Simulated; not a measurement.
## Run report: InPd, single-point calculation

The run: single-point calculation of InPd (Pm-3m, 2 atoms in the cell). Method and program: DFT, PBE, plane waves, PAW, no spin polarisation.

The structure derives from a Materials Project entry.

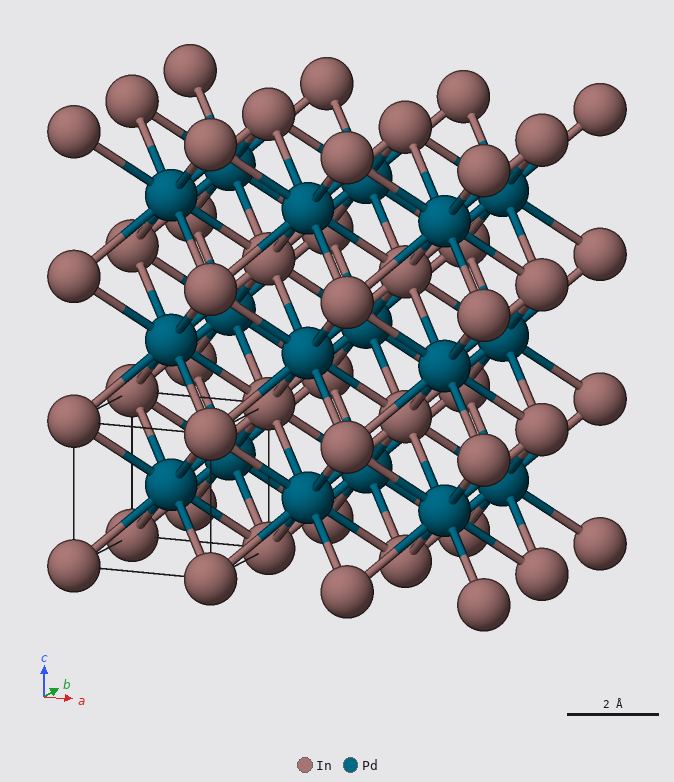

**Figure 1.** The structure (ball-and-stick view of the cell of the calculation, repeated 3 × 2 × 3, seen slightly off an axis).

**Input file**
```yaml
crystal:
  lattice:
    - [3.2718854293, 0.0, 0.0]
    - [0.0, 3.2718854293, 0.0]
    - [0.0, 0.0, 3.2718854293]
  atoms:
    - { symbol: In, position: [0.0, 0.0, 0.0] }
    - { symbol: Pd, position: [0.5, 0.5, 0.5] }
basis:
  ecutwfc: 500
  ecutrho_ratio: 4
kpoints:
  mp_grid: { grid: [7, 7, 7] }
hamiltonian:
  xc: pbe
scf:
  occupations: { method: gaussian, width: 0.05 }
output:
  forces: true
  stress: true
```

Hardware: 4 threads of Intel Xeon @ 2.70GHz, 189 GiB of memory available, shared host.

Command:
```bash
dft run input.yaml --threads 4 --pin off --max-ram 9216MiB --backend cpu --events-out ev --progress --plain --runs-dir out
```

**What the program printed**
```
Engine: dft, x86_64-unknown-linux-gnu
Pseudopotentials: kind: paw
Pseudopotential: In, paw, valence charge 13, recommended cutoff 420 eV (normal), In.paw
Pseudopotential: Pd, paw, valence charge 18, recommended cutoff 420 eV (normal), Pd.paw
Functional definition: PBE
  parameter kappa = 0.804
  parameter beta = 0.06672455060314922
  exchange = pbe_x(kappa = kappa, mu = beta*pi^2/3)
  correlation = pbe_c(beta = beta)
Crystal: 2 atoms, lattice volume = 35.026 Å³
Basis set: ecut = 500 eV, 895 PW (Γ), exchange–correlation on 48×48×48 points (8 copies of the dense FFT grid, shifted against one another)
Bands: 20, of which v1, the nominal top of the filled ones, is band 16 counted from 1 (15 counted from 0)
Symmetry: 48 space group operations
Space group: Pm-3m (ITA 221), of the structure as read, at distance tolerance 3.3e-5 Å
k-points: 20 of 343
Non-local potential: In, projectors of the file, l = 0: 2, l = 1: 2, l = 2: 2, l = 3: 2
Non-local potential: Pd, projectors of the file, l = 0: 2, l = 1: 2, l = 2: 2, l = 3: 1
PAW form: soft (Blöchl's): semilocal exchange-correlation on the pseudo side does not see the compensation charge
PAW one-centre angular grid: In, 590 points (default); XC on 64 Gauss nodes
PAW one-centre angular grid: Pd, 590 points (default); XC on 64 Gauss nodes
Initial density: superposition of atomic densities (neutral atoms: chi_scale 0, normalization atom), corrected by the library's trained network
Initial wavefunctions: pseudopotential atomic-orbital guess
Functional: x = pbe(κ = 0.804, μ = 0.2195149727645171), c = pbe(β = 0.06672455060314922)
SCF iter   1: F=—  HF=-12571.673707 eV  |F-HF|=—  |Δ(HF+E_count)|=         —  Δρ=1.60e-3  dr2=4.30e-4  ethr=1.77e-3  ⟨swp⟩=6.0  Hψ=1906  notcnv=0
preconditioner: auto → none  [insulator: Δε(μ)=0.068 eV  Ē_g=14.533 eV  σ=0.050 eV  W_gap=0.67  n_scr=6 (ndim 8)  ℏωp=30.1 eV  f_vac=0.000  D(μ)=1.51/eV (n_scr^D=18)  ε∞_Penn≈5.3]
SCF iter   2: F=—  HF=-12571.674236 eV  |F-HF|=—  |Δ(HF+E_count)|=   5.28e-4  Δρ=7.65e-4  dr2=6.98e-5  ethr=1.39e-6  ⟨swp⟩=3.0  Hψ=908  notcnv=0
SCF iter   3: F=—  HF=-12571.674307 eV  |F-HF|=—  |Δ(HF+E_count)|=   7.11e-5  Δρ=1.68e-4  dr2=3.14e-6  ethr=2.25e-7  ⟨swp⟩=2.3  Hψ=522  notcnv=0
iter 4 did not close the SCF: its close was put off for the readings that it lacked (scf_convergence_deferred on its scf_iter line)
SCF iter   4: F=-12571.674310 eV  HF=-12571.674310 eV  |F-HF|=3.79e-8  |Δ(HF+E_count)|=   2.81e-6  Δρ=2.33e-5  dr2=6.87e-8  ethr=1.01e-8  ⟨swp⟩=2.1  Hψ=618  notcnv=0
iter 5 did not close the SCF: its close was put off for the readings that it lacked (scf_convergence_deferred on its scf_iter line)
SCF iter   5: F=-12571.674310 eV  HF=-12571.674310 eV  |F-HF|=6.13e-10  |Δ(HF+E_count)|=   5.96e-8  Δρ=5.28e-6  dr2=5.05e-9  ethr=2.22e-10  ⟨swp⟩=2.0  Hψ=519  notcnv=0
SCF iter   6: F=-12571.674310 eV  HF=-12571.674310 eV  |F-HF|=7.28e-11  |Δ(HF+E_count)|=   2.19e-9  Δρ=6.20e-7  dr2=7.13e-11  ethr=1.63e-11  ⟨swp⟩=2.0  Hψ=1125  notcnv=0
SCF 1 converged in 6 iterations: F = -12571.674310 eV  dr2 = 7.13e-11
  greatest PAW one-centre occupation: 0.999 electrons in one spin orbital (limit 2), on the Pd atom at site 1 (counted from 0), in its partial waves of l = 0
SCF converged after 6 iterations
Free energy (F): -12571.674310 eV
Harris-Foulkes:  -12571.674310 eV  (|F-HF|=7.28e-11)
Internal energy: -12571.672402 eV  (E = F + TS)
E sigma→0 (E₀):  -12571.673356 eV
Entropy (-TS):   -0.001908 eV (-0.954 meV/atom)
Fermi energy:    16.997362 eV
--- Per-component energies (eV) ---
  E_band       = -144.349928
  E_kinetic    = 760.722406
  E_local      = -2900.828138  (includes V_loc(G=0)·N_el)
  E_nonlocal   = 584.823524
  E_hartree    = 1179.699521
  E_xc         = -385.092517
  E_vxc        = -312.570795  (∫ρ·V_xc dr)
  E_paw        = -7907.083081  (= ΣΔE_a)
  E_vpaw       = -635.895578  (= ΣTr[D̂ρ^β])
  E_aug_tail   = 0.000118  (compensation charges beyond the density's cutoff)
  E_ewald      = -3903.914234
  E_smearing   = -0.001908  (= −TS)
  E_closure    = -0.000000  (closes the sum)
  Σ components = -12571.674310   (vs F -12571.674310, Δ=0.00e0)
--- Forces (eV/Å), atoms counted from 1 ---
  atom   1  In    -0.00000000    -0.00000000     0.00000000
  atom   2  Pd     0.00000000    -0.00000000     0.00000000
  max |Σ_I F_I| component: 4.43e-29 eV/Å
--- Stress (GPa, compression-positive) ---
        4.121669      -0.000000       0.000000
        0.000000       4.121669       0.000000
        0.000000       0.000000       4.121669
  P = ⅓ Tr σ = 4.1217 GPa (41.217 kbar)
```

**Results in brief**

| quantity | value |
| --- | --- |
| outcome | converged |
| space group (tolerance 0.01 Å) | Pm-3m (221) |
| electrons treated | 31 |
| free energy | −12571.6743 eV |
| Fermi energy | 16.997 eV |
| pressure | 4.12 GPa |
| largest force (length of the vector) | under 0.001 eV/Å |
| wall time | 0.82 s (CPU time 2 s) |
| peak memory | 0.33 GiB |

Settings chosen away from the usual ones: hamiltonian.xc = "pbe", kpoints.mp_grid.grid = [7, 7, 7]. These settings are looser than, or depart from, a standard set-up, so the numbers are not reference values for this system.
